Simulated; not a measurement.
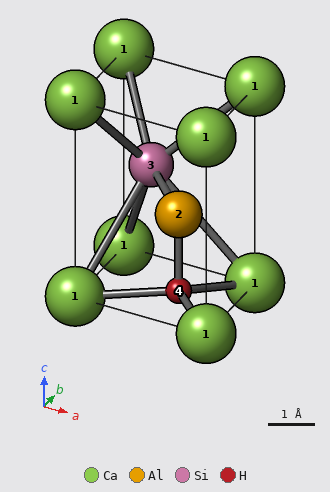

**Figure 1.** The structure (ball-and-stick view of the cell of the calculation, seen slightly off an axis; atoms are numbered from 1 in the order of the input). An atom can appear more than once, as a periodic image.

## Single-point calculation, with input and output: CaAlSiH

System: CaAlSiH (P3m1, 4 atoms in the cell).
Method: DFT, PBEsol, all-electron LAPW, scalar-relativistic; levels and slopes about the band extrema at the converged density, no spin polarisation.

The structure derives from a Materials Project entry. Figures and captions count atoms from 1; the log counts them from 0 in places.

## Input
```yaml
crystal:
  lattice:
    - [4.12416084318, 0.0, 0.0]
    - [-2.06208042159, 3.57162805948, 0.0]
    - [0.0, 0.0, 4.54988386355]
  atoms:
    - { symbol: Ca, position: [0.0, 0.0, 1.004661786963] }
    - { symbol: Al, position: [0.666666666667, 0.333333333333, 0.462318524675] }
    - { symbol: Si, position: [0.333333333333, 0.666666666667, 0.56549611785] }
    - { symbol: H, position: [0.666666666667, 0.333333333333, 0.074223570513] }
kpoints:
  mp_grid: { grid: [10, 10, 8] }
scf:
  occupations: { method: fixed }
hamiltonian:
  xc: pbesol
  pseudopotentials: { kind: all_electron, lapw: { basis_error: 0.001 } }
output:
  eigenstates:
    kpoints:
      - [0.0, -0.54521291, 0.193556396]
      - [0.003281903, -0.546853862, 0.193556396]
      - [0.006563806, -0.548494813, 0.193556396]
      - [0.013127612, -0.551776716, 0.193556396]
      - [-0.003281903, -0.543571959, 0.193556396]
      - [-0.006563806, -0.541931007, 0.193556396]
      - [-0.013127612, -0.538649104, 0.193556396]
      - [0.0, -0.542370699, 0.193556396]
      - [0.0, -0.539528488, 0.193556396]
      - [0.0, -0.533844065, 0.193556396]
      - [0.0, -0.548055121, 0.193556396]
      - [0.0, -0.550897333, 0.193556396]
      - [0.0, -0.556581755, 0.193556396]
      - [0.0, -0.54521291, 0.197177078]
      - [0.0, -0.54521291, 0.200797761]
      - [0.0, -0.54521291, 0.208039126]
      - [0.0, -0.54521291, 0.189935713]
      - [0.0, -0.54521291, 0.18631503]
      - [0.0, -0.54521291, 0.179073665]
      - [0.002320656, -0.544363491, 0.193556396]
      - [0.004641312, -0.543514072, 0.193556396]
      - [0.009282623, -0.541815234, 0.193556396]
      - [-0.002320656, -0.546062329, 0.193556396]
      - [-0.004641312, -0.546911748, 0.193556396]
      - [-0.009282623, -0.548610586, 0.193556396]
      - [0.002320656, -0.546373238, 0.196116605]
      - [0.004641312, -0.547533566, 0.198676814]
      - [0.009282623, -0.549854222, 0.203797232]
      - [-0.002320656, -0.544052582, 0.190996186]
      - [-0.004641312, -0.542892254, 0.188435977]
      - [-0.009282623, -0.540571599, 0.183315559]
      - [0.0, -0.543203163, 0.196116605]
      - [0.0, -0.541193416, 0.198676814]
      - [0.0, -0.537173923, 0.203797232]
      - [0.0, -0.547222657, 0.190996186]
      - [0.0, -0.549232404, 0.188435977]
      - [0.0, -0.553251898, 0.183315559]
      - [0.001894807, -0.544519362, 0.195646798]
      - [0.003789615, -0.543825815, 0.1977372]
      - [0.00757923, -0.542438719, 0.201918004]
      - [-0.001894808, -0.545906458, 0.191465993]
      - [-0.003789615, -0.546600006, 0.189375591]
      - [-0.00757923, -0.547987101, 0.185194787]
      - [0.333333333, 0.333333333, 0.0]
      - [0.336615236, 0.331692382, 0.0]
      - [0.339897139, 0.33005143, 0.0]
      - [0.346460945, 0.326769527, 0.0]
      - [0.33005143, 0.334974285, 0.0]
      - [0.326769527, 0.336615236, 0.0]
      - [0.320205722, 0.339897139, 0.0]
      - [0.333333333, 0.336175545, 0.0]
      - [0.333333333, 0.339017756, 0.0]
      - [0.333333333, 0.344702179, 0.0]
      - [0.333333333, 0.330491122, 0.0]
      - [0.333333333, 0.327648911, 0.0]
      - [0.333333333, 0.321964488, 0.0]
      - [0.333333333, 0.333333333, 0.003620683]
      - [0.333333333, 0.333333333, 0.007241365]
      - [0.333333333, 0.333333333, 0.01448273]
      - [0.333333333, 0.333333333, -0.003620683]
      - [0.333333333, 0.333333333, -0.007241365]
      - [0.333333333, 0.333333333, -0.01448273]
      - [0.335653989, 0.334182752, 0.0]
      - [0.337974645, 0.335032171, 0.0]
      - [0.342615957, 0.336731009, 0.0]
      - [0.331012678, 0.332483914, 0.0]
      - [0.328692022, 0.331634495, 0.0]
      - [0.32405071, 0.329935657, 0.0]
      - [0.335653989, 0.332173005, 0.002560209]
      - [0.337974645, 0.331012678, 0.005120418]
      - [0.342615957, 0.328692022, 0.010240837]
      - [0.331012678, 0.334493661, -0.002560209]
      - [0.328692022, 0.335653989, -0.005120418]
      - [0.32405071, 0.337974645, -0.010240837]
      - [0.333333333, 0.33534308, 0.002560209]
      - [0.333333333, 0.337352827, 0.005120418]
      - [0.333333333, 0.341372321, 0.010240837]
      - [0.335228141, 0.334026881, 0.002090402]
      - [0.337122948, 0.334720429, 0.004180804]
      - [0.340912563, 0.336107524, 0.008361608]
      - [0.331438526, 0.332639786, -0.002090402]
      - [0.329543718, 0.331946238, -0.004180804]
      - [0.325754103, 0.330559143, -0.008361608]
      - [0.0, 0.0, -0.5]
      - [0.003281903, -0.001640951, -0.5]
      - [0.006563806, -0.003281903, -0.5]
      - [0.013127612, -0.006563806, -0.5]
      - [0.0, 0.002842211, -0.5]
      - [0.0, 0.005684423, -0.5]
      - [0.0, 0.011368845, -0.5]
      - [0.0, 0.0, -0.496379317]
      - [0.0, 0.0, -0.492758635]
      - [0.0, 0.0, -0.48551727]
      - [0.002320656, 0.000849419, -0.5]
      - [0.004641312, 0.001698838, -0.5]
      - [0.009282623, 0.003397676, -0.5]
      - [0.002320656, -0.001160328, -0.497439791]
      - [0.004641312, -0.002320656, -0.494879582]
      - [0.009282623, -0.004641312, -0.489759163]
      - [0.0, 0.002009747, -0.497439791]
      - [0.0, 0.004019494, -0.494879582]
      - [0.0, 0.008038988, -0.489759163]
      - [0.001894808, 0.000693548, -0.497909598]
      - [0.003789615, 0.001387095, -0.495819196]
      - [0.00757923, 0.002774191, -0.491638392]
    de_dk: true
    e_range: [-3, 3.19194695495]
checkpoint:
  read: ck
  post_process_only: true
```

Machine: 1 thread of Arm Neoverse V2, 24 GiB of memory available, shared host.

Launched with:
```bash
dft run input.yaml --threads 1 --pin off --max-ram 3072MiB --backend cpu --events-out ev --progress --plain --runs-dir out
```

## What the program printed
```
LAPW: plane waves up to 8.633 Å⁻¹, error target 1.0e-3 eV per atom; small_component_spin mean_spin; H in spheres of 0.666 Å, 1 of its electrons in bands, Dirac shells []; Al in spheres of 1.100 Å, 11 of its electrons in bands, Dirac shells []; Si in spheres of 1.153 Å, 12 of its electrons in bands, Dirac shells []; Ca in spheres of 1.153 Å, 18 of its electrons in bands, Dirac shells [] (how accurate: hamiltonian.pseudopotentials.lapw.basis_error, Limitations)
Engine: dft, aarch64-unknown-linux-gnu
Pseudopotentials: kind: all_electron
Pseudopotential: Ca, LAPW, valence charge 18, lapw/all_electron/scalar/gaussian/Ca, Koelling and Harmon's equation, gaussian nucleus
Pseudopotential: Al, LAPW, valence charge 11, lapw/all_electron/scalar/gaussian/Al, Koelling and Harmon's equation, gaussian nucleus
Pseudopotential: Si, LAPW, valence charge 12, lapw/all_electron/scalar/gaussian/Si, Koelling and Harmon's equation, gaussian nucleus
Pseudopotential: H, LAPW, valence charge 1, lapw/all_electron/scalar/gaussian/H, Koelling and Harmon's equation, gaussian nucleus
Functional definition: PBEsol
  exchange = pbesol_x
  correlation = pbesol_c
Crystal: 4 atoms, lattice volume = 67.020 Å³
Basis set: ecut = 283.93603362842947 eV, 733 PW (Γ), exchange–correlation at level 2
Bands: 26, of which v1, the nominal top of the filled ones, is band 21 counted from 1 (20 counted from 0)
Symmetry: 6 space group operations
Space group: P3m1 (ITA 156), of the structure as read, at distance tolerance 4.1e-5 Å
k-points: 94 of 800 (time reversal used)
Non-local potential: Ca, projectors of the file, none
Non-local potential: Al, projectors of the file, none
Non-local potential: Si, projectors of the file, none
Non-local potential: H, projectors of the file, none
Initial density: read from a saved state, or passed on in memory by an earlier SCF of this step, an earlier step, the calling program or the single point that the run made first
Stability of the state it starts from, as read at its close in the unpolarized treatment: not read negative (Ritz values of 1 − χ₀K, real part plus size of imaginary part, from 0.99 to 1.0, by its mixing steps under the symmetry group of the SCF that read it)
Initial wavefunctions: plane waves of lowest kinetic energy (no species holds an atomic orbital)
Functional: x = pbesol(κ = 0.804, μ = 0.12345679012345678), c = pbesol(β = 0.046)
NSCF: frozen V_eff on 94 k-points
the basis was enlarged: its passes take 165.7 KiB over the memory plan, 1 of 1 planned eigensolver slots
SCF 1: post-processed at a frozen density
NSCF: frozen V_eff on 105 k-points
post-processed at a frozen density (a non-self-consistent diagonalisation pass)
Frozen density: held to its close (this run's Kohn–Sham map moves it by 0.978 times the closing residual that it is held to, a close tighter than 2.5e-8 e/Å³ being held as that figure; up to 4 times is held)
Free energy (F): -32981.214354 eV
Harris-Foulkes:  -32981.214354 eV  (|F-HF|=1.46e-11)
Internal energy: -32981.214354 eV  (E = F + TS)
E sigma→0 (E₀):  -32981.214354 eV
Fermi energy:    8.318714 eV
--- Per-component energies (eV) ---
  E_band       = -4090.231458
  E_kinetic    = 33153.742084
  E_xc         = -2018.162679
  E_electrostatic = -64116.793758  (all electrons and nuclei)
  E_smearing   = -0.000000  (= −TS)
  E_closure    = 0.000000  (closes the sum)
  E_atoms      = -32964.186722  (free atoms, spherical and without spin; not in F)
  Σ components = -32981.214354   (vs F -32981.214354, Δ=0.00e0)
--- Band table (eV; the first three rows and the last of 94) ---
  k-point 0: bands = ["-399.1878", "-319.9033", "-319.8950", "-319.8950", "-124.8214", "-94.6302", "-81.0935", "-81.0935", "-81.0809", "-56.3229", "-56.2979", "-56.2979", "-32.6375", "-13.8018", "-13.6997", "-13.6997", "-1.9551", "3.7718", "6.3388", "7.1212", "7.1212", "9.5961", "10.6709", "10.6709", "11.6930", "11.6930"]
  k-point 1: bands = ["-399.1878", "-319.9033", "-319.8950", "-319.8950", "-124.8214", "-94.6302", "-81.0935", "-81.0935", "-81.0809", "-56.3229", "-56.2979", "-56.2979", "-32.6374", "-13.8060", "-13.6994", "-13.6994", "-1.8691", "3.3538", "6.7173", "7.1827", "7.1827", "9.7421", "10.3073", "10.3073", "11.8006", "11.8006"]
  k-point 2: bands = ["-399.1878", "-319.9033", "-319.8950", "-319.8950", "-124.8214", "-94.6302", "-81.0935", "-81.0935", "-81.0809", "-56.3229", "-56.2979", "-56.2979", "-32.6371", "-13.8162", "-13.6988", "-13.6988", "-1.6342", "2.5576", "7.3483", "7.3483", "7.4157", "9.8404", "9.8404", "10.1248", "11.1929", "11.1929"]
  k-point 93: bands = ["-399.1878", "-319.9033", "-319.8950", "-319.8950", "-124.8214", "-94.6302", "-81.0935", "-81.0935", "-81.0809", "-56.3229", "-56.2980", "-56.2979", "-32.6306", "-13.8088", "-13.7677", "-13.7465", "0.6901", "2.0357", "3.4791", "4.6404", "6.2061", "9.7058", "11.7362", "12.2493", "12.4896", "12.7630"]
```

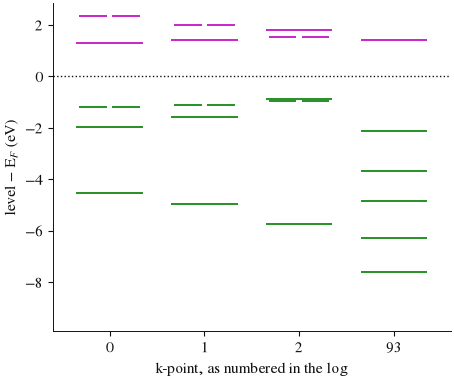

**Figure 2.** Kohn–Sham levels near the Fermi level (dotted) at the few k-points that the log prints; levels within 0.02 eV of each other stand side by side. Among these points the highest filled and lowest empty levels are 2.18 eV apart; the gap on the full mesh, 0.22 eV, has an edge at a point that isn't printed.

## Summary

| quantity | value |
| --- | --- |
| outcome | converged |
| space group (tolerance 0.01 Å) | P3m1 (156) |
| electrons in bands (core shells apart) | 42 |
| free energy | −32981.2144 eV |
| Fermi energy | 8.319 eV |
| gap on the k-point mesh | 0.22 eV |
| wall time | 58 s |
| peak memory | 0.49 GiB |
